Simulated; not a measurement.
# Geometry relaxation of HO (charge −1)

System: HO, charge −1.
Method: RKS PBE0-D4/def2-TZVPD.

Figures and captions count atoms from 1; the log counts them from 0 in places.

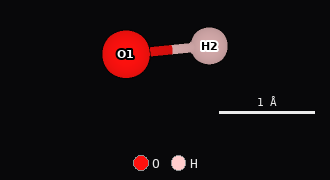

Figure 1. The input geometry (ball-and-stick view, seen at a tilt; atoms are numbered from 1 in the order of the input).

## Key numbers

| quantity | value |
| --- | --- |
| outcome | converged |
| total energy | −2061.1755 eV |
| mean-field energy | −2061.1718 eV |
| dispersion energy | −0.0037 eV |
| SCF solution under orbital rotations | stable |
| largest force (length of the vector) at the end | under 0.001 eV/Å |
| hardware | 4 threads of AMD EPYC, 31 GiB of memory available, shared host |
| peak memory | 0.48 GiB |

## The input
```yaml
crystal:
  periodic: [false, false, false]
  atoms:
    - {symbol: O, position_ang: [0.510862, 0.286051, -1.785701]}
    - {symbol: H, position_ang: [-0.231034, 0.806133, -2.107875]}
basis:
  gaussian: {orbitals: def2-TZVPD}
total_charge: -1
hamiltonian: {xc: pbe0, dispersion: d4}
relax: {f_tol: 0.005, max_steps: 200}
```

Run as:
```bash
dft run in.yaml --threads 4 --pin off --events-out ev --progress --plain --max-ram 9574MiB
```

## Output
```
Functional definition: PBE0
  name "PBE0"
  cite "Adamo & Barone, J. Chem. Phys. 110, 6158 (1999) doi:10.1063/1.478522"
  cite "Perdew, Burke & Ernzerhof, Phys. Rev. Lett. 77, 3865 (1996) doi:10.1103/PhysRevLett.77.3865"
  parent pbe
  parameter a = 0.25
  parameter kappa = 0.804
  parameter beta = 0.06672455060314922
  exchange = (1 - a)*pbe_x(kappa = kappa, mu = beta*pi^2/3) + a*exact_x
  correlation = pbe_c(beta = beta)
235 factors; their error is unknown
mean field evaluation 1: about -2055.8124 eV, gradient 5.3e1 eV
mean field evaluation 2: about -2045.9586 eV, gradient 9.9e1 eV
mean field evaluation 4: about -2061.1645 eV, gradient 6.9e-1 eV
mean field evaluation 8: about -2061.1717 eV, gradient 1.3e-2 eV
mean field -2061.17173226 eV, -75.7466640482 hartree, gradient 2.7e-5 eV, S^2 0.000000; 0 other end points of the search recorded, 0 dependent functions left out
the calculation of the forces begins
reference -2061.17175333 eV, -75.7466648226 hartree; 5, 5 occupied and 44, 44 virtual orbitals, 235 factors
relax step   1: F+E_penalty+E_count = -2061.17540932 eV  Δ(F+E_penalty+E_count) = +0.000e0 eV  max|allowed force component| = 7.593e-2 eV/Å  Δτ_max = 0.0000 Å  (23 SCF iters, accepted)
these checks for a lower state are left out or cut short: starts, cluster_reference, orbital_swaps, neighbouring_geometries, increment
235 factors; their error is unknown
mean field evaluation 16: about -2061.1653 eV, gradient 4.0e-5 eV
mean field -2061.17181416 eV, -75.7466670578 hartree, gradient 9.4e-6 eV, S^2 0.000000; 0 other end points of the search recorded, 0 dependent functions left out
the calculation of the forces begins
reference -2061.17183523 eV, -75.7466678321 hartree; 5, 5 occupied and 44, 44 virtual orbitals, 235 factors
relax step   2: F+E_penalty+E_count = -2061.17549842 eV  Δ(F+E_penalty+E_count) = -8.910e-5 eV  max|allowed force component| = 1.882e-2 eV/Å  Δτ_max = 0.0007 Å  (28 SCF iters, accepted)
these checks for a lower state are left out or cut short: starts, cluster_reference, orbital_swaps, neighbouring_geometries, increment
235 factors; their error is unknown
mean field -2061.17181765 eV, -75.7466671864 hartree, gradient 9.4e-6 eV, S^2 0.000000; 0 other end points of the search recorded, 0 dependent functions left out
the calculation of the forces begins
reference -2061.17183872 eV, -75.7466679606 hartree; 5, 5 occupied and 44, 44 virtual orbitals, 235 factors
relax step   3: F+E_penalty+E_count = -2061.17550429 eV  Δ(F+E_penalty+E_count) = -5.875e-6 eV  max|allowed force component| = 8.838e-5 eV/Å  Δτ_max = 0.0002 Å  (27 SCF iters, accepted)
235 factors; their error is unknown
mean field evaluation 32: about -2061.1653 eV, gradient 3.2e-5 eV
```

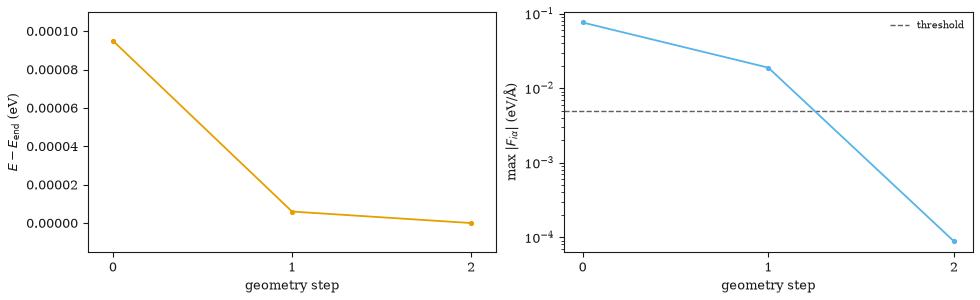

Figure 2. Progress of the relaxation, step by step (the first geometry is step 0 here and step 1 in the log). The energy falls by next to nothing (0.0 eV) in 2 geometry steps. Largest force component: 0.076 eV/Å at the start, under 0.0001 eV/Å at the end. No atom moves by more than 0.005 Å after the best rigid fit.

```
mean field -2061.17181765 eV, -75.7466671864 hartree, gradient 9.4e-6 eV, S^2 0.000000; 1 other end points of the search recorded, 0 dependent functions left out
the calculation of the forces begins
reference -2061.17183872 eV, -75.7466679606 hartree; 5, 5 occupied and 44, 44 virtual orbitals, 235 factors
Total energy: -2061.17552536 eV, -75.7468034421 hartree
Atom 0 at     0.511607     0.285529    -1.785377 Å, force     0.000088    -0.000062     0.000038 eV/Å
Atom 1 at    -0.231779     0.806655    -2.108199 Å, force    -0.000088     0.000062    -0.000038 eV/Å
Dipole moment:    -0.219513     0.153882    -0.095325 e Å
```

## Trajectory as extended XYZ (Å, eV, eV/Å), 3 frames, from step=1 to step=3
```
2
Properties=species:S:1:pos:R:3:forces:R:3 step=1 energy=-2061.17541
O     0.5109    0.2861   -1.7857    0.0759  -0.0532   0.0330
H    -0.2310    0.8061   -2.1079   -0.0759   0.0532  -0.0330
2
Properties=species:S:1:pos:R:3:forces:R:3 step=2 energy=-2061.17550
O     0.5114    0.2857   -1.7855    0.0188  -0.0132   0.0082
H    -0.2316    0.8065   -2.1081   -0.0188   0.0132  -0.0082
2
Properties=species:S:1:pos:R:3:forces:R:3 step=3 energy=-2061.17550
O     0.5116    0.2855   -1.7854    0.0001  -0.0001   0.0000
H    -0.2318    0.8067   -2.1082   -0.0001   0.0001   0.0000
```

The PBE0-D4/def2-TZVPD relaxation behind this (2 atoms in its input) took 0.25 s (wall time) on 4 threads of AMD EPYC 9R45. The machine was shared, and the program was a development build.
